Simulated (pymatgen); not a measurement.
# Powder pattern of LiH

LiH, cubic, space group Fm3̄m (No. 225), with a = 4.074 Å. This is a computed pattern, not a measured one: kinematic X-ray intensities for Cu Kα radiation (1.5418 Å) from 0° to 150°, with B factors of 0.6 to 0.7 Å² and neutral spherical atoms. Lines under 1 % of the strongest are left out.

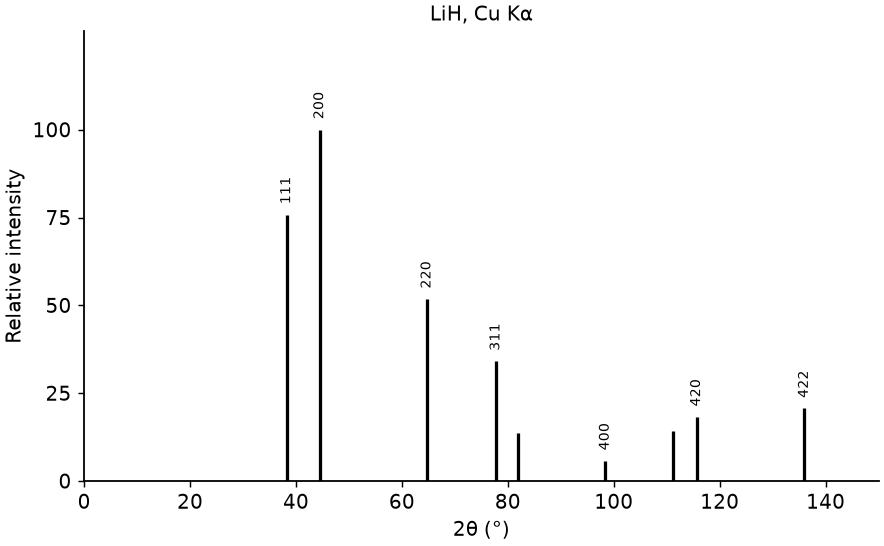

The strongest line is (200) at 2θ = 44.48°, which by Bragg's law belongs to a spacing of 2.037 Å. The next strongest, (111) at 38.27°, reaches 76 % of it. Mixed indices such as (100) or (110) don't occur, because the cell is face-centred. Towards low angles the pattern ends with (111) at 38.27°, from planes 2.352 Å apart.

| 2θ (°) | d (Å) | hkl | planes | relative intensity |
| --- | --- | --- | --- | --- |
| 38.27 | 2.352 | 111 | 8 | 76 |
| 44.48 | 2.037 | 200 | 6 | 100 |
| 64.73 | 1.440 | 220 | 12 | 52 |
| 77.76 | 1.228 | 311 | 24 | 34 |
| 81.93 | 1.176 | 222 | 8 | 14 |
| 98.40 | 1.018 | 400 | 6 | 6 |
| 111.16 | 0.934 | 331 | 24 | 14 |
| 115.64 | 0.911 | 420 | 24 | 18 |
| 135.99 | 0.832 | 422 | 24 | 21 |

Measured cost: 3.1 s on 1 thread of Arm Neoverse N1, shared host (pymatgen, X-ray powder pattern, LiH).
